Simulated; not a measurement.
# W(C5H4Me)2H2 (C12H16W): one molecule under many settings

Aim: run W(C5H4Me)2H2 (C12H16W) under a spread of inputs, and see what each costs and gives.

The runs use an electronic-structure code, Gaussian basis; the settings change from run to run.

### 1 The relaxed structure

The geometry comes from an earlier relaxation with PBE-D4/def2-SVP; it is a stationary point, not always the lowest conformer. W takes a core potential in def2 sets; no spin-orbit term is included.

29 atoms, charge 0, spin multiplicity 1.

Atoms are counted from 1 here; the program's logs count them from 0.

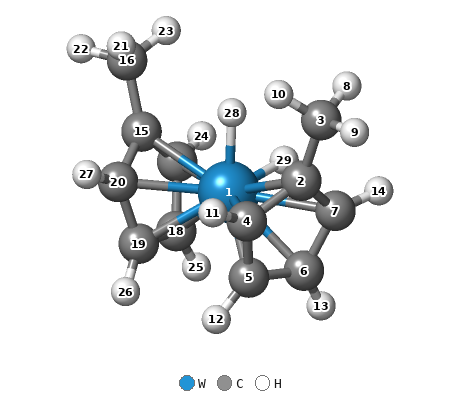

The structure; tungsten blue, carbon grey, hydrogen white; atoms are numbered from 1 in the order of the file.

### 2 rPW86-PBE/def2-SVP

Set apart from the defaults: coordinates scaled by 1.12, D3(BJ) with three-body dispersion.

File in.yaml:

```yaml
crystal:
  periodic: [false, false, false]
  atoms:
    - {symbol: W, position_ang: [-0.304253, -0.386755, -0.045023]}
    - {symbol: C, position_ang: [0.441002, -0.030599, 2.496442]}
    - {symbol: C, position_ang: [1.893381, 0.567788, 3.090996]}
    - {symbol: C, position_ang: [-0.867400, 0.840433, 2.136473]}
    - {symbol: C, position_ang: [-2.052790, -0.193394, 1.734344]}
    - {symbol: C, position_ang: [-1.462069, -1.702380, 1.811567]}
    - {symbol: C, position_ang: [0.072219, -1.573518, 2.285022]}
    - {symbol: H, position_ang: [2.847152, -0.154392, 2.765535]}
    - {symbol: H, position_ang: [1.855366, 0.616779, 4.334380]}
    - {symbol: H, position_ang: [2.117003, 1.711988, 2.669995]}
    - {symbol: H, position_ang: [-0.960861, 2.058816, 2.250121]}
    - {symbol: H, position_ang: [-3.214771, 0.111262, 1.484980]}
    - {symbol: H, position_ang: [-2.079284, -2.748613, 1.641655]}
    - {symbol: H, position_ang: [0.848560, -2.509487, 2.452611]}
    - {symbol: C, position_ang: [0.373690, 0.598924, -2.435364]}
    - {symbol: C, position_ang: [1.809051, 1.337331, -2.899011]}
    - {symbol: C, position_ang: [0.013068, -0.950910, -2.604592]}
    - {symbol: C, position_ang: [-1.508681, -1.205945, -2.140800]}
    - {symbol: C, position_ang: [-2.098855, 0.231962, -1.674965]}
    - {symbol: C, position_ang: [-0.925643, 1.342359, -1.835951]}
    - {symbol: H, position_ang: [2.053568, 2.329463, -2.197110]}
    - {symbol: H, position_ang: [1.730700, 1.714060, -4.082630]}
    - {symbol: H, position_ang: [2.768117, 0.557149, -2.809005]}
    - {symbol: H, position_ang: [0.786487, -1.810037, -3.017443]}
    - {symbol: H, position_ang: [-2.119814, -2.266083, -2.223894]}
    - {symbol: H, position_ang: [-3.254272, 0.456310, -1.327912]}
    - {symbol: H, position_ang: [-1.023992, 2.549942, -1.639978]}
    - {symbol: H, position_ang: [1.430925, 0.428242, 0.035277]}
    - {symbol: H, position_ang: [0.832417, -1.920695, -0.255710]}
basis:
  gaussian: {orbitals: def2-SVP}
hamiltonian: {xc: {name: rPW86-PBE}, dispersion: d3bjatm}
scf: {omitted_lower_state_checks: [starts]}
output: {forces: true}
```

Started as:

```
> dft run in.yaml --threads 2 --pin off --events-out ev --progress --plain --max-ram 32768MiB --backend cuda --devices 0, --max-vram 18GiB
```

Log:

```text
Functional definition: rPW86-PBE
  name "rPW86-PBE"
  cite "Murray, Lee & Langreth, J. Chem. Theory Comput. 5, 2754 (2009) doi:10.1021/ct900365q"
  cite "Perdew, Burke & Ernzerhof, Phys. Rev. Lett. 77, 3865 (1996) doi:10.1103/PhysRevLett.77.3865"
  parent pbe
  exchange = rpw86_x
  correlation = pbe_c
these checks for a lower state are left out or cut short: starts
3131 factors; their error is unknown
mean field evaluation 1: about -14525.6171 eV, gradient 8.3e1 eV
mean field evaluation 2: about -14382.9509 eV, gradient 2.4e2 eV
mean field evaluation 4: about -14541.2384 eV, gradient 4.1e1 eV
mean field evaluation 8: about -14545.1153 eV, gradient 7.3e0 eV
mean field evaluation 16: about -14545.0312 eV, gradient 2.5e-1 eV
mean field -14545.03133297 eV, -534.5200425102 hartree, gradient 7.9e-5 eV, S^2 0.000000; 0 other end points of the search recorded, 0 dependent functions left out
the calculation of the forces begins
reference -14545.03151993 eV, -534.5200493808 hartree; 51, 51 occupied and 229, 229 virtual orbitals, 3131 factors
Total energy: -14545.97136254 eV, -534.5545879598 hartree
Atom 0 at    -0.304253    -0.386755    -0.045023 Å, force     0.528578    -0.280852    -0.047046 eV/Å
Atom 1 at     0.441002    -0.030599     2.496442 Å, force    -1.901823    -0.890694    -0.838563 eV/Å
Atom 2 at     1.893381     0.567788     3.090996 Å, force    -0.012746    -0.025612    -0.050780 eV/Å
Atom 3 at    -0.867400     0.840433     2.136473 Å, force     0.536321    -2.245761    -0.459466 eV/Å
Atom 4 at    -2.052790    -0.193394     1.734344 Å, force     2.339796    -0.536984    -0.186144 eV/Å
Atom 5 at    -1.462069    -1.702380     1.811567 Å, force     1.491194     2.030738    -0.007042 eV/Å
Atom 6 at     0.072219    -1.573518     2.285022 Å, force    -1.187569     1.929849    -0.675902 eV/Å
Atom 7 at     2.847152    -0.154392     2.765535 Å, force    -2.442193     1.701557     0.726443 eV/Å
Atom 8 at     1.855366     0.616779     4.334380 Å, force    -0.019469    -0.162475    -3.010867 eV/Å
Atom 9 at     2.117003     1.711988     2.669995 Å, force    -0.672820    -2.831509     0.952342 eV/Å
Atom 10 at    -0.960861     2.058816     2.250121 Å, force     0.242805    -3.190359    -0.318307 eV/Å
Atom 11 at    -3.214771     0.111262     1.484980 Å, force     3.052977    -0.789868     0.615245 eV/Å
Atom 12 at    -2.079284    -2.748613     1.641655 Å, force     1.634768     2.749850     0.426021 eV/Å
Atom 13 at     0.848560    -2.509487     2.452611 Å, force    -2.011535     2.463663    -0.526402 eV/Å
Atom 14 at     0.373690     0.598924    -2.435364 Å, force    -1.878370    -1.089677     0.640140 eV/Å
Atom 15 at     1.809051     1.337331    -2.899011 Å, force    -0.012162    -0.032228     0.054629 eV/Å
Atom 16 at     0.013068    -0.950910    -2.604592 Å, force    -1.171134     1.688731     1.162812 eV/Å
Atom 17 at    -1.508681    -1.205945    -2.140800 Å, force     1.487574     1.981699     0.479879 eV/Å
Atom 18 at    -2.098855     0.231962    -1.674965 Å, force     2.340869    -0.549630    -0.009773 eV/Å
Atom 19 at    -0.925643     1.342359    -1.835951 Å, force     0.554726    -2.283183    -0.137532 eV/Å
Atom 20 at     2.053568     2.329463    -2.197110 Å, force    -0.719023    -2.479044    -1.649925 eV/Å
Atom 21 at     1.730700     1.714060    -4.082630 Å, force     0.075199    -0.954735     2.855254 eV/Å
Atom 22 at     2.768117     0.557149    -2.809005 Å, force    -2.451137     1.825537    -0.164100 eV/Å
Atom 23 at     0.786487    -1.810037    -3.017443 Å, force    -2.001738     2.242105     1.164135 eV/Å
Atom 24 at    -2.119814    -2.266083    -2.223894 Å, force     1.617783     2.781530     0.239953 eV/Å
Atom 25 at    -3.254272     0.456310    -1.327912 Å, force     3.039090    -0.590147    -0.871926 eV/Å
Atom 26 at    -1.023992     2.549942    -1.639978 Å, force     0.257092    -3.168041    -0.492897 eV/Å
Atom 27 at     1.430925     0.428242     0.035277 Å, force    -1.636702    -0.741368    -0.072966 eV/Å
Atom 28 at     0.832417    -1.920695    -0.255710 Å, force    -1.080352     1.446907     0.202785 eV/Å
Dipole moment:    -0.139900     0.165340     0.022898 e Å
Checks for a lower state left out: starts
```

Wall time 6 s (1 × H100 (card shared with other runs) with 2 threads of AMD EPYC 7R13, shared host); peak host memory 1 GiB.

Largest force 3.227 eV/Å, dipole 1.05 D.

### 3 PBE-QIDH/def2-SVP

This run has atoms shaken by 0.03 Å, density fitting with def2-universal-jkfit.

File in.yaml:

```yaml
crystal:
  periodic: [false, false, false]
  atoms:
    - {symbol: W, position_ang: [-0.171858, -0.344094, 0.019172]}
    - {symbol: C, position_ang: [0.367149, -0.024036, 2.271847]}
    - {symbol: C, position_ang: [1.646695, 0.536408, 2.826848]}
    - {symbol: C, position_ang: [-0.773700, 0.766333, 1.967553]}
    - {symbol: C, position_ang: [-1.879064, -0.224226, 1.582914]}
    - {symbol: C, position_ang: [-1.284344, -1.509274, 1.538542]}
    - {symbol: C, position_ang: [0.076997, -1.388340, 2.038815]}
    - {symbol: H, position_ang: [2.520671, -0.115679, 2.446429]}
    - {symbol: H, position_ang: [1.631550, 0.557175, 3.904151]}
    - {symbol: H, position_ang: [1.884110, 1.516378, 2.378437]}
    - {symbol: H, position_ang: [-0.845671, 1.774216, 1.986528]}
    - {symbol: H, position_ang: [-2.900762, 0.106898, 1.362334]}
    - {symbol: H, position_ang: [-1.910308, -2.472639, 1.447852]}
    - {symbol: H, position_ang: [0.744652, -2.251038, 2.209144]}
    - {symbol: C, position_ang: [0.336002, 0.537707, -2.151123]}
    - {symbol: C, position_ang: [1.607385, 1.247550, -2.606669]}
    - {symbol: C, position_ang: [0.029288, -0.844617, -2.326219]}
    - {symbol: C, position_ang: [-1.349627, -1.095582, -1.922165]}
    - {symbol: C, position_ang: [-1.863543, 0.215169, -1.543057]}
    - {symbol: C, position_ang: [-0.873435, 1.242224, -1.617998]}
    - {symbol: H, position_ang: [1.835835, 2.045669, -1.959213]}
    - {symbol: H, position_ang: [1.514946, 1.552631, -3.650564]}
    - {symbol: H, position_ang: [2.489258, 0.460046, -2.476412]}
    - {symbol: H, position_ang: [0.705191, -1.677548, -2.687778]}
    - {symbol: H, position_ang: [-1.922533, -2.042479, -1.977325]}
    - {symbol: H, position_ang: [-2.899186, 0.343565, -1.223212]}
    - {symbol: H, position_ang: [-0.956462, 2.299726, -1.444340]}
    - {symbol: H, position_ang: [1.292395, 0.426202, 0.029470]}
    - {symbol: H, position_ang: [0.713580, -1.677290, -0.298564]}
basis:
  gaussian: {orbitals: def2-SVP, fitting: {mean_field: def2-universal-jkfit}}
hamiltonian: {xc: {name: PBE-QIDH}}
scf: {omitted_lower_state_checks: [starts]}
```

The command is unchanged.

Log:

```text
Functional definition: PBE-QIDH
  name "PBE-QIDH"
  cite "Brémond, Sancho-García, Pérez-Jiménez & Adamo, J. Chem. Phys. 141, 031101 (2014) doi:10.1063/1.4890314"
  cite "Perdew, Burke & Ernzerhof, Phys. Rev. Lett. 77, 3865 (1996) doi:10.1103/PhysRevLett.77.3865"
  parameter a = 3^(-1/3)
  parameter c = 1/3
  exchange = (1 - a)*pbe_x + a*exact_x
  correlation = (1 - c)*pbe_c + c*(mp2_os + mp2_ss)
these checks for a lower state are left out or cut short: starts
1415 factors; integrals over basis functions are off by at most 2.7e-1 eV
mean field evaluation 1: about -14469.1378 eV, gradient 4.7e1 eV
mean field evaluation 2: about -14469.1301 eV, gradient 4.7e1 eV
mean field evaluation 4: about -14475.3908 eV, gradient 5.4e0 eV
mean field evaluation 8: about -14475.4747 eV, gradient 1.7e-1 eV
mean field evaluation 16: about -14475.4750 eV, gradient 5.6e-4 eV
mean field -14475.47498101 eV, -531.9638937229 hartree, gradient 8.5e-6 eV, S^2 0.000000; 0 other end points of the search recorded, 0 dependent functions left out
12 core orbitals not correlated: weight in the atoms' cores, before any rotation towards them, 1.000 or more for the frozen orbitals, at most 0.000 for the correlated occupied ones
reference -14475.47500116 eV, -531.9638944631 hartree; 39, 39 occupied and 229, 229 virtual orbitals, 1415 factors
second order -64.41056119 eV of doubles, -0.00000000 eV of singles
Total energy: -14496.94518822 eV, -532.7529092847 hartree
Checks for a lower state left out: starts
```

Run time: 6.5 s. Hardware: 1 × H100 (card shared with other runs) with 2 threads of AMD EPYC 7R13, shared host; peak host memory 1.3 GiB.

(Part 1 of 2 ends here.)
